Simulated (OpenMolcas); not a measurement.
Multiconfigurational calculation for Cu²⁺

- system: Cu²⁺, among 8 point charges of −1.5 e at 1.97 Å, cube (Oh), whose field is part of the energies.
- method: state-averaged SS-CASPT2, IPEA shift 0.25, imaginary shift 0.1 hartree, closed shells 3s 3p correlated, active space 9 electrons in the shell 3d, basis ANO-RCC-VDZP, DKH2 scalar Hamiltonian, spin-orbit coupling by RASSI with atomic mean-field integrals (OpenMolcas)

The input:
```
&GATEWAY
Coord
1

Cu 0.0 0.0 0.0
Basis=ANO-RCC-VDZP
Group=XYZ
NoMove
AngMom=0.0 0.0 0.0
AMFI
XField
4 Angstrom 0
1.137380 1.137380 1.137380 -1.500000
1.137380 1.137380 -1.137380 -1.500000
1.137380 -1.137380 1.137380 -1.500000
1.137380 -1.137380 -1.137380 -1.500000
&SEWARD
&RASSCF
FileOrb=start.orb
Symmetry=1
Spin=2
nActEl=9 0 0
Inactive=3 6
Ras2=5 0
CIRoot=5 5 1
SDav=5
CIMx=300
Iter=120 100
PrWF=0.3
OrbListing=Nothing
MaxOrb=0
>>> COPY $Project.JobIph JOB001
&RASSI
NrOfJobIphs=1 5
1 2 3 4 5
IphNames
JOB001
EJob
SpinOrbit
DIPRint=1.0
SOCoupling=1000.0
Subsets=2
Property=9
'ANGMOM' 1 'ANGMOM' 2 'ANGMOM' 3 'MLTPL  1' 1 'MLTPL  1' 2 'MLTPL  1' 3
'AMFI' 1 'AMFI' 2 'AMFI' 3
SOProperty=3
'ANGMOM' 1 'ANGMOM' 2 'ANGMOM' 3
>>> COPY JOB001 $Project.JobIph
&CASPT2
Multistate=5 1 2 3 4 5
NoMult
Frozen=2 3
IPEA=0.25
Imaginary=0.1
MaxIter=60
WThr=0.0 0.3 0.05
PrWF=0.5
NoMix
```

The file start.orb holds starting orbitals from an earlier step. A driver script formed the levels outside the program, from RASSI's spin-orbit matrix and the CASPT2 energies (for multi-state variants, the effective Hamiltonian), averaged over the components of each term or state. The log and the time are those of the CASPT2 step.

Hardware: 1 thread of Arm Neoverse V2, 24 GiB of memory available, shared host.

Run as:
```bash
OMP_NUM_THREADS=1 MOLCAS_MEM=1689 MOLCAS_PROJECT=a pymolcas a.inp > a.log  # once for each step of the input, in one work folder
```

Log (extracts):
```
--- CASPT2 ---
Orbital specifications:
      -----------------------

      Symmetry species                           1   2
                                                ag  au
      Frozen orbitals                            2   3
      Inactive orbitals                          1   3
      Active orbitals                            5   0
      Secondary orbitals                         7  13
      Deleted orbitals                           0   0
      Number of basis functions                 15  19
Type of calculation                        SS-CASPT2
      Fock operator                              state-specific
      IPEA shift                                 0.25
      Real shift                                 0.00
      Imaginary shift                            0.10
      The input orbitals will be transformed to quasi-canonical
Reference energy:       -1658.6644379181
      E2 (Non-variational):      -0.5272365884
      Shift correction:          -0.0001269308
      E2 (Variational):          -0.5273635192
      Total energy:           -1659.1918014373
      Residual norm:              0.0000003706
      Reference weight:           0.93149
      Contributions to the CASPT2 correlation energy
      Active & Virtual Only:         -0.3025955599
      One Inactive Excited:          -0.1750655780
      Two Inactive Excited:          -0.0495754505
Reference energy:       -1658.6644379181
      E2 (Non-variational):      -0.5272348430
      Shift correction:          -0.0001269613
      E2 (Variational):          -0.5273618043
      Total energy:           -1659.1917997224
      Residual norm:              0.0000003760
      Reference weight:           0.93149
      Contributions to the CASPT2 correlation energy
      Active & Virtual Only:         -0.3025943741
      One Inactive Excited:          -0.1750650020
      Two Inactive Excited:          -0.0495754669
::    CASPT2 Root  1     Total energy:  -1659.19180144
::    CASPT2 Root  2     Total energy:  -1659.19179972
::    CASPT2 Root  3     Total energy:  -1659.19179946
::    CASPT2 Root  4     Total energy:  -1659.17786582
::    CASPT2 Root  5     Total energy:  -1659.17786332
```

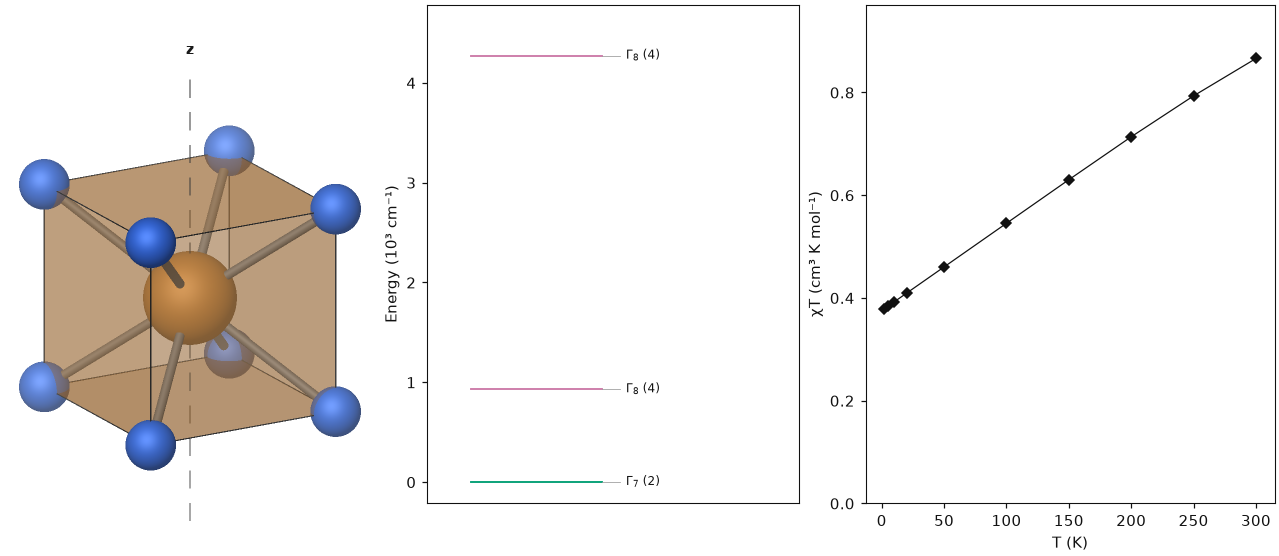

**Figure 1.** Cu²⁺ (3d⁹) among 8 point charges of −1.5 e at 1.97 Å, arranged as: cube (Oh), with its levels and susceptibility. Labels give the representation in O, Td, D4 or D3 as the site allows (double group for half-integer spin) where it could be assigned and, in brackets, the degeneracy; spin-free states, where drawn, share the zero of the spin-orbit levels. Powder susceptibility by Van Vleck's formula. The ground level is Γ₇, a Kramers doublet, 100 % from states of spin multiplicity 2. Its principal g values are 2.00, 2.00 and 2.00, isotropic. The next level lies at 929 cm⁻¹ (Γ₈). χT is 0.379 cm³ K mol⁻¹ at 2 K and 0.866 at 300 K, an effective moment of 2.63 μB.

Key numbers:

| quantity | value |
| --- | --- |
| outcome | converged |
| energy of the lowest spin-free term | −1659.19180 hartree |
| energy of the lowest spin-orbit level | −1659.19570 hartree |
| CASPT2 correlation energy | −0.5274 hartree |
| largest spread among components of a term | 0.5 cm⁻¹ |
| lowest reference weight | 0.931 |

Notes:

Caveats: point charges lack covalency, field too small at true ligand charges.

The OpenMolcas run behind this took 0.47 s of wall time on one thread of Arm Neoverse V2. The machine was shared with other jobs, which can slow a run.
